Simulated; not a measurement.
**Ge2Si13: single-point calculation**

The run: single-point calculation of Ge2Si13 (defect cell, 15 atoms in the cell). Method and program: DFT LDA, scalar-relativistic, plane waves, PAW, PAW set soft_1, no spin polarisation.

The structure derives from a Materials Project entry. Figures and captions count atoms from 1; the log counts them from 0 in places.

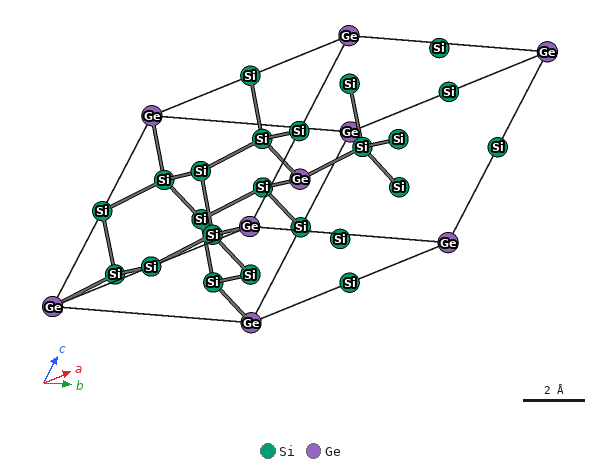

**Figure 1.** The structure (ball-and-stick view of the cell of the calculation, seen at an oblique angle).

**Input**
```yaml
crystal:
  lattice:
    - [-5.4243719686, 5.4243719686, 0.0]
    - [0.0, 5.4243719686, -5.4243719686]
    - [-5.4243719686, 0.0, -5.4243719686]
  atoms:
    - { symbol: Si, position: [0.1262192052, 0.1262192052, 0.6213423845] }
    - { symbol: Si, position: [-0.1120598797, 0.5528929473, 0.0287790208] }
    - { symbol: Si, position: [0.5, 0.0, 0.5] }
    - { symbol: Si, position: [0.0, 0.5, 0.5] }
    - { symbol: Si, position: [0.5, 0.0, 0.0] }
    - { symbol: Si, position: [0.5, 0.5, 0.0] }
    - { symbol: Si, position: [0.0, 0.0, 0.5] }
    - { symbol: Si, position: [0.6262192052, 0.6262192052, 0.6262192052] }
    - { symbol: Si, position: [0.1262192052, 0.1262192052, 0.1262192052] }
    - { symbol: Si, position: [0.6262192052, 0.1213423845, 0.6262192052] }
    - { symbol: Si, position: [0.1262192052, 0.6213423845, 0.1262192052] }
    - { symbol: Si, position: [0.1213423845, 0.6262192052, 0.6262192052] }
    - { symbol: Si, position: [0.6213423845, 0.1262192052, 0.1262192052] }
    - { symbol: Ge, position: [0.0, 0.0, 0.0] }
    - { symbol: Ge, position: [0.5, 0.5, 0.5] }
basis:
  ecutwfc: 420
kpoints:
  mp_grid: { grid: [6, 6, 6] }
hamiltonian:
  xc: lda
  pseudopotentials: { kind: paw, paw: { folder: soft_1 } }
scf:
  occupations: { method: gaussian, width: 0.15 }
output:
  forces: true
  stress: true
  eigenvalues: true
```

Launched with:
```bash
dft run input.yaml --threads 4 --pin off --max-ram 8192MiB --backend cpu --events-out ev --progress --plain --runs-dir out
```

**Log**
```
Warning: [file] the record states the generating functional pbe (its physics header spells it `PBE`), which answers neither for hamiltonian.xc's functional nor for the lda family's — results may be inconsistent (PPs are generated against a specific XC)
Warning: [file] the record states the generating functional pbe (its physics header spells it `PBE`), which answers neither for hamiltonian.xc's functional nor for the lda family's — results may be inconsistent (PPs are generated against a specific XC)
Engine: dft, aarch64-unknown-linux-gnu
Pseudopotentials: kind: paw
Pseudopotential: Si, paw, valence charge 4, recommended cutoff 420 eV (normal), [file]
Pseudopotential: Ge, paw, valence charge 14, recommended cutoff 420 eV (normal), [file]
Functional definition: SPW92
  exchange = slater_x
  correlation = pw_c
Crystal: 15 atoms, lattice volume = 319.211 Å³
Basis set: ecut = 420 eV, 6231 PW (Γ)
Bands: 55, of which v1, the nominal top of the filled ones, is band 40 counted from 1 (39 counted from 0)
Symmetry: 1 space group operations
Space group: P1 (ITA 1), of the structure as read, at distance tolerance 6.8e-5 Å
k-points: 112 of 216 (time reversal used)
Non-local potential: Si, projectors of the file, l = 0: 2, l = 1: 2, l = 2: 1
Non-local potential: Ge, projectors of the file, l = 0: 2, l = 1: 2, l = 2: 3, l = 3: 1
PAW form: soft (Blöchl's): semilocal exchange-correlation on the pseudo side does not see the compensation charge
PAW frozen core: Si, regenerated for the run's functional, and the local potential with it (the file was generated under x = pbe(κ = 0.804, μ = 0.2195149727645171), c = pbe(β = 0.06672455060314922))
PAW frozen core: Ge, regenerated for the run's functional, and the local potential with it (the file was generated under x = pbe(κ = 0.804, μ = 0.2195149727645171), c = pbe(β = 0.06672455060314922))
PAW one-centre angular grid: Si, 110 points (default); XC on 64 Gauss nodes
PAW one-centre angular grid: Ge, 590 points (default); XC on 64 Gauss nodes
Initial density: superposition of atomic densities (chi_scale 0.1, normalization cell, long waves kept (reshape's long-wave potential 0.01 eV rms))
Initial wavefunctions: pseudopotential atomic-orbital guess
Functional: x = slater, c = lda
SCF iter   1: F=—  HF=-16342.237698 eV  |F-HF|=—  |Δ(HF+E_count)|=         —  Δρ=4.15e-2  dr2=6.22e0  ethr=3.10e-3  ⟨swp⟩=9.6  Hψ=32794  notcnv=0
preconditioner: auto → Kerker (q_TF=auto, 2.166 Å⁻¹)  [metal: Δε(μ)=0.026 eV  Ē_g=7.721 eV  σ=0.150 eV  W_gap=0.10  n_scr=58 (ndim 8)  ℏωp=16.1 eV  f_vac=0.000  D(μ)=1.80/eV (n_scr^D=8)]
SCF iter   2: F=—  HF=-16341.110283 eV  |F-HF|=—  |Δ(HF+E_count)|=    1.13e0  Δρ=2.49e-2  dr2=2.42e0  ethr=3.10e-3  ⟨swp⟩=2.0  Hψ=7955  notcnv=0  defer=737
SCF iter   3: F=—  HF=-16340.426858 eV  |F-HF|=—  |Δ(HF+E_count)|=   6.83e-1  Δρ=3.42e-3  dr2=4.81e-2  ethr=3.03e-3  ⟨swp⟩=3.3  Hψ=10635  notcnv=0  defer=755
SCF iter   4: F=—  HF=-16340.403052 eV  |F-HF|=—  |Δ(HF+E_count)|=   2.38e-2  Δρ=2.15e-3  dr2=2.09e-2  ethr=6.01e-5  ⟨swp⟩=2.1  Hψ=11191  notcnv=0  defer=770
SCF iter   5: F=—  HF=-16340.401229 eV  |F-HF|=—  |Δ(HF+E_count)|=   1.82e-3  Δρ=7.93e-4  dr2=4.35e-3  ethr=2.61e-5  ⟨swp⟩=2.6  Hψ=8444  notcnv=0  defer=770
SCF iter   6: F=—  HF=-16340.400796 eV  |F-HF|=—  |Δ(HF+E_count)|=   4.33e-4  Δρ=1.78e-4  dr2=3.51e-4  ethr=5.43e-6  ⟨swp⟩=2.5  Hψ=9085  notcnv=0  defer=770
SCF iter   7: F=—  HF=-16340.400724 eV  |F-HF|=—  |Δ(HF+E_count)|=   7.23e-5  Δρ=5.97e-5  dr2=3.71e-5  ethr=4.38e-7  ⟨swp⟩=2.0  Hψ=9839  notcnv=0  defer=770
SCF iter   8: F=—  HF=-16340.400675 eV  |F-HF|=—  |Δ(HF+E_count)|=   4.89e-5  Δρ=3.19e-5  dr2=7.90e-6  ethr=4.64e-8  ⟨swp⟩=2.0  Hψ=9950  notcnv=0  defer=770
SCF iter   9: F=—  HF=-16340.400672 eV  |F-HF|=—  |Δ(HF+E_count)|=   3.17e-6  Δρ=1.20e-5  dr2=1.70e-6  ethr=9.87e-9  ⟨swp⟩=2.8  Hψ=9811  notcnv=0  defer=770
SCF iter  10: F=-16340.400672 eV  HF=-16340.400672 eV  |F-HF|=2.31e-8  |Δ(HF+E_count)|=   3.81e-7  Δρ=2.27e-6  dr2=4.48e-8  ethr=1.25e-10  ⟨swp⟩=15.1  Hψ=38922  notcnv=0
SCF 1 converged in 10 iterations: F = -16340.400672 eV  dr2 = 4.48e-8
  greatest PAW one-centre occupation: 0.998 electrons in one spin orbital (limit 2), on the Ge atom at site 14 (counted from 0), in its partial waves of l = 2
```

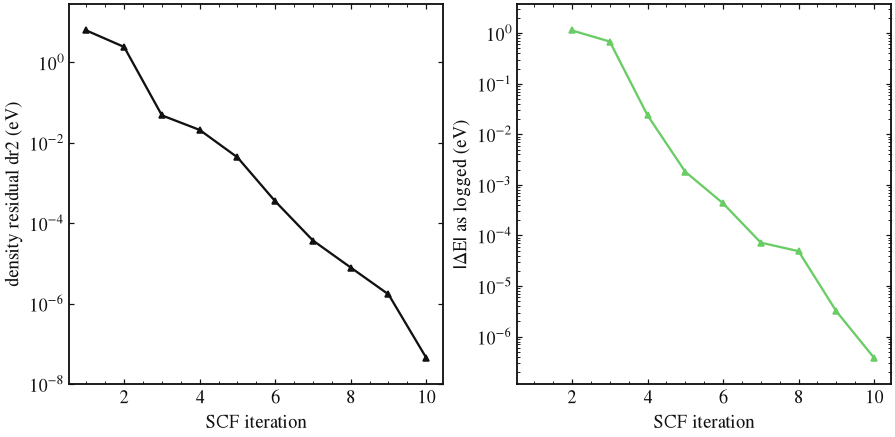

**Figure 2.** Convergence of the self-consistent field: density residual dr2 and size of the energy change against the SCF iteration. The residual falls at every step.

```
SCF converged after 10 iterations
Free energy (F): -16340.400672 eV
Harris-Foulkes:  -16340.400672 eV  (|F-HF|=2.31e-8)
Internal energy: -16340.379257 eV  (E = F + TS)
E sigma→0 (E₀):  -16340.389964 eV
Entropy (-TS):   -0.021415 eV (-1.428 meV/atom)
Fermi energy:    5.849897 eV
--- Per-component energies (eV) ---
  E_band       = -318.108720
  E_kinetic    = 703.877932
  E_local      = -6004.305303  (includes V_loc(G=0)·N_el)
  E_nonlocal   = 749.426874
  E_hartree    = 2797.765126
  E_xc         = -865.792286
  E_vxc        = -749.092313  (∫ρ·V_xc dr)
  E_paw        = -10170.630025  (= ΣΔE_a)
  E_vpaw       = -613.544845  (= ΣTr[D̂ρ^β])
  E_aug_tail   = 0.000519  (compensation charges beyond the density's cutoff)
  E_ewald      = -3555.635047
  E_core_change = 4.912953  (= ΣΔE_core)
  E_smearing   = -0.021415  (= −TS)
  E_closure    = -0.000000  (closes the sum)
  Σ components = -16340.400672   (vs F -16340.400672, Δ=0.00e0)
--- Forces (eV/Å), atoms counted from 1 ---
  atom   1  Si     0.02490023    -0.05283222    -0.03421585
  atom   2  Si    -0.89954504     0.54775745     0.86932191
  atom   3  Si     0.05436152    -0.03881653    -0.03494190
  atom   4  Si    -0.00264054     0.20021480     0.02874461
  atom   5  Si    -0.09988009     0.08027234     0.07036384
  atom   6  Si    -0.01058781    -0.00548155     0.07023028
  atom   7  Si     0.02921413     0.07265239     0.22141963
  atom   8  Si    -0.12130309     0.21439334    -0.03220728
  atom   9  Si     0.73565975     0.17196263    -0.77171589
  atom  10  Si    -0.11615719    -0.00906976     0.20444016
  atom  11  Si     0.70374254    -0.67269789     0.10232689
  atom  12  Si    -0.00716671    -0.72032163    -0.79279394
  atom  13  Si    -0.13256035     0.07118092     0.04672272
  atom  14  Ge    -0.17444054     0.05210451    -0.03014955
  atom  15  Ge     0.01642288     0.08867355     0.08244518
  max |Σ_I F_I| component: 1.97e-5 eV/Å
--- Stress (GPa, compression-positive) ---
       -3.442274       0.673048       0.836170
        0.673048      -3.027554      -0.942367
        0.836170      -0.942367      -3.368553
  P = ⅓ Tr σ = -3.2795 GPa (-32.795 kbar)
--- Band table (eV; the first three rows and the last of 112) ---
  k-point 0: bands = ["-18.7201", "-18.7100", "-18.7040", "-18.6562", "-18.6519", "-18.3492", "-18.3449", "-18.3443", "-18.3224", "-18.3157", "-6.0444", "-4.1871", "-3.7408", "-3.6001", "-3.1382", "-2.4224", "-1.9104", "-1.8860", "-1.8200", "-1.6078", "-1.3084", "-1.0374", "-0.8989", "-0.7361", "1.6791", "3.0021", "3.1051", "3.1239", "3.4291", "3.5454", "3.5607", "4.6162", "4.7202", "4.7781", "5.0383", "5.1292", "5.4407", "5.5789", "5.6168", "6.3327", "6.5649", "6.6374", "6.7593", "6.8360", "6.8429", "7.0093", "7.3160", "7.4673", "7.5946", "7.6207", "7.8056", "8.6781", "8.6912", "8.7422", "8.7753"]
  k-point 1: bands = ["-18.7201", "-18.7100", "-18.7040", "-18.6562", "-18.6519", "-18.3492", "-18.3449", "-18.3443", "-18.3224", "-18.3157", "-5.9600", "-4.3289", "-3.7008", "-3.6155", "-3.3344", "-2.5092", "-2.4693", "-2.1579", "-1.3093", "-1.2056", "-1.1175", "-0.8279", "-0.6505", "-0.4264", "1.8212", "2.7684", "2.8395", "3.1756", "3.1808", "3.4392", "3.5190", "4.0982", "4.4121", "4.5657", "4.7265", "4.8826", "5.0707", "5.3640", "5.4567", "6.2742", "6.6183", "6.7022", "6.8532", "7.1200", "7.2093", "7.3074", "7.4845", "7.5893", "7.6672", "7.9931", "8.2446", "8.6128", "8.8759", "8.9545", "9.1746"]
  k-point 2: bands = ["-18.7201", "-18.7100", "-18.7040", "-18.6562", "-18.6519", "-18.3492", "-18.3449", "-18.3443", "-18.3224", "-18.3157", "-5.7169", "-4.7452", "-3.6830", "-3.5747", "-3.4153", "-2.9533", "-2.7295", "-2.4360", "-0.9498", "-0.7174", "-0.6953", "-0.4223", "-0.2490", "0.4865", "1.9499", "2.3418", "2.4305", "2.7948", "3.1190", "3.2727", "3.4066", "3.5585", "3.6034", "3.8148", "4.2046", "4.6161", "4.9663", "5.1152", "5.2290", "5.2946", "6.7377", "6.9501", "7.0394", "7.1493", "7.2792", "7.6081", "7.9586", "7.9977", "8.3284", "8.7071", "8.8324", "8.8758", "9.1926", "9.3448", "9.6208"]
  k-point 111: bands = ["-18.7201", "-18.7100", "-18.7040", "-18.6562", "-18.6519", "-18.3492", "-18.3449", "-18.3443", "-18.3224", "-18.3157", "-5.4560", "-5.0594", "-3.7409", "-3.5797", "-3.3893", "-3.3735", "-2.7239", "-2.2005", "-0.7861", "-0.5941", "-0.5263", "-0.3150", "-0.0503", "1.2770", "1.9955", "2.1463", "2.3848", "2.4236", "2.4750", "2.8633", "3.4632", "3.6549", "3.6703", "3.7565", "3.9154", "4.3446", "4.5198", "4.7836", "5.1836", "5.1952", "6.7303", "6.9560", "7.1794", "7.4012", "7.4253", "7.4638", "7.6635", "7.8210", "8.1041", "9.0597", "9.4125", "9.6174", "9.7333", "10.1861", "10.4761"]
```

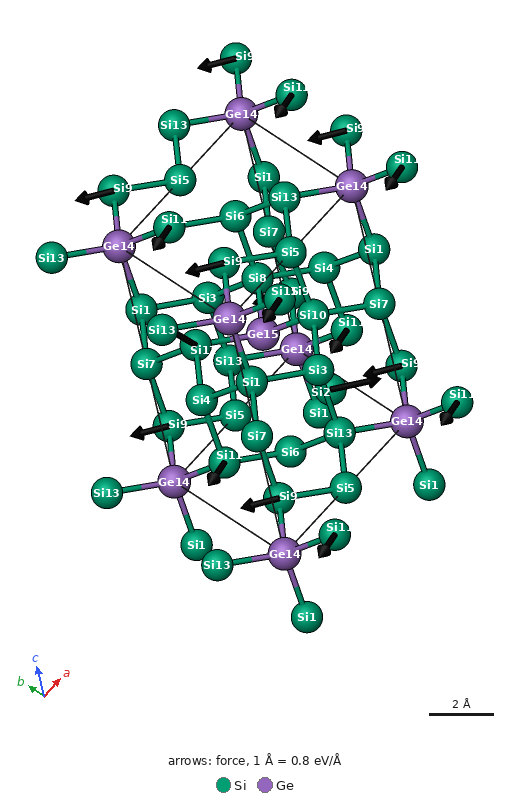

**Figure 3.** Forces on the atoms as black arrows (ball-and-stick view of the cell of the calculation, seen slightly off an axis; bonded neighbours outside the cell are drawn too; atoms are numbered from 1 in the order of the input); the smallest are left out. The largest act on Si2 (1.37 eV/Å); Si9 (1.08 eV/Å); Si12 (1.07 eV/Å); Si11 (0.98 eV/Å). The geometry is not a stationary point of this energy.

**Summary**

| quantity | value |
| --- | --- |
| outcome | converged |
| electrons treated | 80 |
| free energy | −16340.4007 eV |
| Fermi energy | 5.850 eV |
| gap on the k-point mesh | none (metallic) |
| pressure | −3.28 GPa |
| largest force (length of the vector) | 1.366 eV/Å |
| hardware | 4 threads of Arm Neoverse V2, 24 GiB of memory available, shared host |
| wall time | 53 s (CPU time 3.5 min) |
| peak memory | 1.6 GiB |

**Notes**

Warnings of the run: the PAW datasets were made with another functional.
